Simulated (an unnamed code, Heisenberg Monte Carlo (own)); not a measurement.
# From J_ij to an ordering temperature, by hand: EuO

Task: from a short table of exchange couplings for EuO, derive the molecular field and what follows from it.

Calculated with the unnamed code; PBEsol with U = 6 eV on Eu f; plane-wave spin-polarised DFT, collinear, default PAW files, exchange couplings from one run's states.

**What experiment says.**

For EuO, rock salt (undoped EuO, earlier literature), “Growth of EuO single crystals at reduced temperatures” (2016, arxiv:1611.07465) quotes earlier work: ordering temperature (Curie temperature of pristine EuO) 69 K [literature value quoted for comparison].

In doubt: couplings from runs with rigid moments are approximate, which bears on exchange couplings and what follows from them.

### 1. Set-up

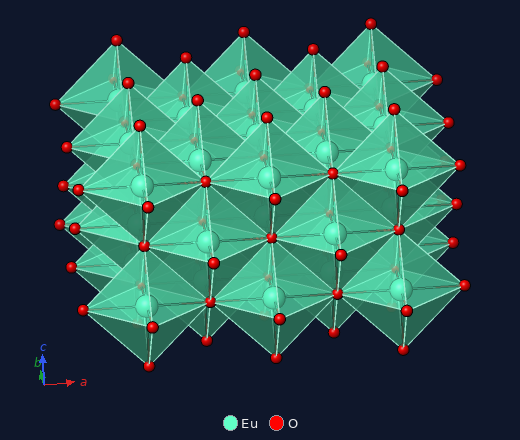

The cell as given, slightly off an axis (europium green, oxygen red). 2×2×1 cells are drawn. This picture shows the conventional cell, with its axes. Some periodic images of atoms are drawn too.

Coordinates:

```cif
data_structure
_symmetry_space_group_name_H-M 'Fm-3m'
_symmetry_Int_Tables_number 225
_cell_length_a 5.1439
_cell_length_b 5.1439
_cell_length_c 5.1439
_cell_angle_alpha 90.000
_cell_angle_beta 90.000
_cell_angle_gamma 90.000
_cell_volume 136.11
loop_
_atom_site_label
_atom_site_type_symbol
_atom_site_symmetry_multiplicity
_atom_site_Wyckoff_symbol
_atom_site_fract_x
_atom_site_fract_y
_atom_site_fract_z
_atom_site_occupancy
Eu1 Eu 4 a 0.00000 0.00000 0.00000 1
O1 O 4 b 0.50000 0.00000 0.00000 1
```

### 2. Given

The input, input.yaml:

```yaml
crystal:
  lattice:
    - [0.0, 2.57195, 2.57195]
    - [2.57195, 0.0, 2.57195]
    - [2.57195, 2.57195, 0.0]
  atoms:
    - { symbol: Eu, position: [0.0, 0.0, 0.0], spin: 6.8 }
    - { symbol: O, position: [0.5, 0.5, 0.5] }
magnetization:
  spin_polarized: true
kpoints:
  mp_grid: { grid: [10, 10, 10] }
  band_path:
    path:
      - [0.0, 0.0, 0.0]
      - [0.5, 0.0, 0.5]
      - [0.625, 0.25, 0.625]
      - [0.375, 0.375, 0.75]
      - [0.0, 0.0, 0.0]
      - [0.5, 0.5, 0.5]
      - [0.5, 0.25, 0.75]
    npoints: 11
hamiltonian:
  xc: pbesol
  hubbard:
    sites: [{ species: Eu, l: f, u_eff: 6.0 }]
    projectors: ortho-atomic
scf:
  occupations: { method: fermi_dirac, width: 0.1 }
  lower_state_search: "off"
output:
  write_bands: true
  eigenstates:
    nscf_kmesh: { grid: [10, 10, 10] }
    top_band: c36
    exchange_couplings: { magnetic: [{ species: Eu }] }
checkpoint:
  read: ground.run
```

Started as:

```bash
$ dft run input.yaml --threads 4 --pin off --max-ram 8192MiB --backend cpu --events-out ev --progress --plain --runs-dir out
```

Numbers of over 12 decimals in the logs are rounded to 6 here.

Log:

```text
[...]
k-point 1 ↑: bands = [... 8 lower, 11.4308, 11.8378, 11.8378, 11.8743, 12.4234, 12.4988, 12.4988, 14.1449, ... 3 higher]
  k-point 2 ↑: bands = [... 8 lower, 11.4667, 11.7578, 11.7578, 11.8768, 12.1556, 12.2417, 12.2417, 15.3307, ... 3 higher]
  k-point 46 ↓: bands = [... 8 lower, 15.5235, 17.3940, 19.2460, 21.8192, 21.9833, 22.0628, 22.2955, 22.3060, ... 3 higher]
Occupation matrices written to <dir>
[key lines of the parts left out:]
SCF converged after 2 iterations
Magnetization: 7.0000 μB (15.0000 up, 8.0000 down)
Free energy (F): -9227.954516 eV
Fermi energy:    12.841373 eV
```

Run time: 23 s. Hardware: 4 threads of Intel Xeon 6975P-C (Granite Rapids), shared host; peak memory 1.4 GiB; 79 s of CPU time.

This run about the ferromagnetic state, at constrained moments, gave the couplings below. The convention is E = −Σ J_ij e_i·e_j over ordered pairs of unit vectors, so every pair counts twice and J > 0 favours parallel moments. The Eu atoms that carry the moments see the same couplings, so one of them stands for all; s is +1 for neighbours whose moment is parallel in this state and −1 for opposed ones.

```tsv
distance (Å)	neighbours z	s	J (meV)
3.64	12	+1	1.51
5.14	6	+1	0.421
6.30	24	+1	0.0181
7.27	12	+1	0.0173
8.13	24	+1	0.0174
```

Shells beyond 8.13 Å are left out: from this cut on the running sum stays, over the next shells, within 2.5 % of the sum out to 10.9 Å, so closeness to the program's value is partly built in; the exercise shows the formula.

### 3. The molecular field

Replace the neighbours of one spin by their thermal mean, ⟨e_j⟩ = s_j m ẑ. Since each pair enters the energy twice, the spin feels E = −h e_z with h = 2 J₀ m and J₀ = Σ z s J. A classical unit vector in this field has m = L(h/k_BT), and the Langevin function starts as L(x) ≈ x/3. A solution with m ≠ 0 first appears where 2 J₀/(3 k_BT) = 1.

| distance (Å) | z × s × J | term (meV) | running J₀ (meV) | 2 J₀/3k_B (K) |
| --- | --- | --- | --- | --- |
| 3.64 | 12 × (+1) × (1.51) | 18.1 | 18.1 | 140 |
| 5.14 | 6 × (+1) × (0.421) | 2.53 | 20.6 | 160 |
| 6.30 | 24 × (+1) × (0.0181) | 0.434 | 21.1 | 163 |
| 7.27 | 12 × (+1) × (0.0173) | 0.208 | 21.3 | 165 |
| 8.13 | 24 × (+1) × (0.0174) | 0.418 | 21.7 | 168 |

With k_B = 0.08617 meV/K: T = 2 × 21.71 / (3 × 0.08617) = 168 K. The program, summing all shells, gives 170 K.

### 4. Spin waves

A small precession e_i ∝ exp(iq·R_i) about the ferromagnet obeys ħω(q) = (2g/μ)[J(0) − J(q)], without damping, with g = 2, μ = 6.999 the moment in Bohr magnetons that a rotation carries, and J(q) = Σ J cos(q·R). At the point W, q = (0.500, 0.250, 0.750) in fractions of the reciprocal vectors:

| distance (Å) | z | Σ cos(q·R) | (z − Σ cos) × J (meV) |
| --- | --- | --- | --- |
| 3.64 | 12 | -4.00 | 24.2 |
| 5.14 | 6 | 2.00 | 1.68 |
| 6.30 | 24 | 8.00 | 0.290 |
| 7.27 | 12 | -4.00 | 0.277 |
| 8.13 | 24 | -8.00 | 0.557 |

The sum is 27.0 meV, so ħω = 4 × 26.97 / 6.999 = 15.4 meV. The program's branch has 15.5 meV there.

### 5. Spin-wave stiffness

For small q, 1 − cos(q·R) ≈ (q·R)²/2, and the mean over directions gives q²R²/6. So ħω = D q² with D = (4/μ) Σ z J R²/6 = 34.5 meV Å² from the listed shells; the program's fit gives 37.1 meV Å². The weight R² lets far shells count more here than in J₀, so the short table is less accurate for D.

### 6. A check against total energies

The energy of a collinear order is −Σ z s J a spin, with the signs s of that order. Summed by program over every pair out to 10.9 Å, against the free energies of self-consistent runs at a smearing of 0.1 eV (meV a magnetic atom, above «ferro +»; q in fractions of the reciprocal vectors of the smallest cell):

| typed order | from the couplings | self-consistent | largest moment (μB) |
| --- | --- | --- | --- |
| antiferro q=(0,0,1/2) +− | 24.2 | 23.6 | 6.75 |
| antiferro q=(0,1/2,1/2) +− | 25.5 | 24.7 | 6.74 |

### 7. What came out

| Property | Result |
| --- | --- |
| J₀ from the table | 21.7 meV |
| mean-field temperature by hand | 168 K |
| mean-field temperature of the program | 170 K |
| magnon at W, by hand and by the program | 15.4 and 15.5 meV |
| spin-wave stiffness, by hand and by the program | 34.5 and 37.1 meV Å² |

The table gives J₀ = 21.7 meV and a mean-field temperature of 168 K, 1.1 % from the program's value. Summed by distance, the neighbours at 3.64 Å support the order most, with 18.1 meV. The couplings miss the energies of the other orders by up to 3 %; leaving out the last 1 Å of pairs moves the sums by up to 0.0573 meV. Fluctuations lower the estimate: 137 K by Tyablikov, 132 K by Monte Carlo (own code), smoothed heat-capacity peak and 146 K by its susceptibility peak, against 170 K in mean field. Possible causes of the miss against experiment: the U used is a customary value (see the range over U).

To bear in mind: The temperatures are classical; the common factor (S+1)/S = 1.3 would raise each of them and widen every miss. On simple test lattices, Monte Carlo cells of this size put the heat-capacity peak about 5 % under the transition. Couplings at another state differ pair by pair by 28 % of their summed size (both at rigid moments); this tests the other formula, not the couplings tabled. In sibling runs with other settings (the kind of rotation, the Hubbard U, the functional and Hund's J; 1 of 6 at rigid moments) the mean-field temperature, where this order stays the lowest by its couplings, runs from 119 to 250 K. This exercise is set only for crystals whose listed pairs give the program's mean-field value within 4 %, so that agreement is no test of the method. Temperatures are for classical spins of fixed length. Couplings of f moments are uncertain: rigid ones can be several times the constrained ones, and both can miss. The cell is a database entry; whether it is the phase that this substance takes at low temperature was not checked, so the results belong to this structure alone. Left out of this account: 1 Monte Carlo run that failed a check (kept pairs that miss the full mean field or do not join the spins in all directions, a cold end out of equilibrium, or a doubtful anisotropy). The program's own search for lower states was off in the run that this rests on. The 4f shell is half filled, so it carries no orbital moment to first order.

Comparison with the measured values:

```
                quantity  measured  mean field, by hand      Tyablikov  Monte Carlo (own code), smoothed heat-capacity peak  its susceptibility peak
ordering temperature (K)        69       168 (+143.4 %)  137 (+98.8 %)                                        132 (+90.8 %)           146 (+112.1 %)
```

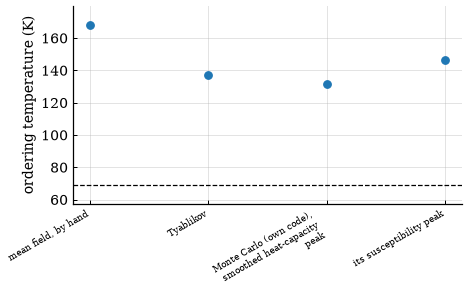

The ordering temperature by level; the dashed line is the measured value.

Measured values from arxiv:1611.07465 (2016).

How well it matches: For the ordering temperature, of the levels listed nearest comes Monte Carlo (own code), smoothed heat-capacity peak (+90.8 %) and farthest mean field, by hand (+143.4 %). No cell relaxation is part of this session.

[Logs and program files are shortened in this print: banners, set-up blocks, solver, clock and traceback lines can be left out without a mark of their own.]

[Logs are printed without paths, hosts, clocks, repeated set-up lines and the standing remarks that a program may print on its own settings, such as how far it seeks lower states.]

[Hosts, paths, dates, database ids (printed as entryN), source tags and the programs' standing remarks are cut or masked in the printed files.]

[Where a cell is said to come from a database of computed structures, the database is the Materials Project.]
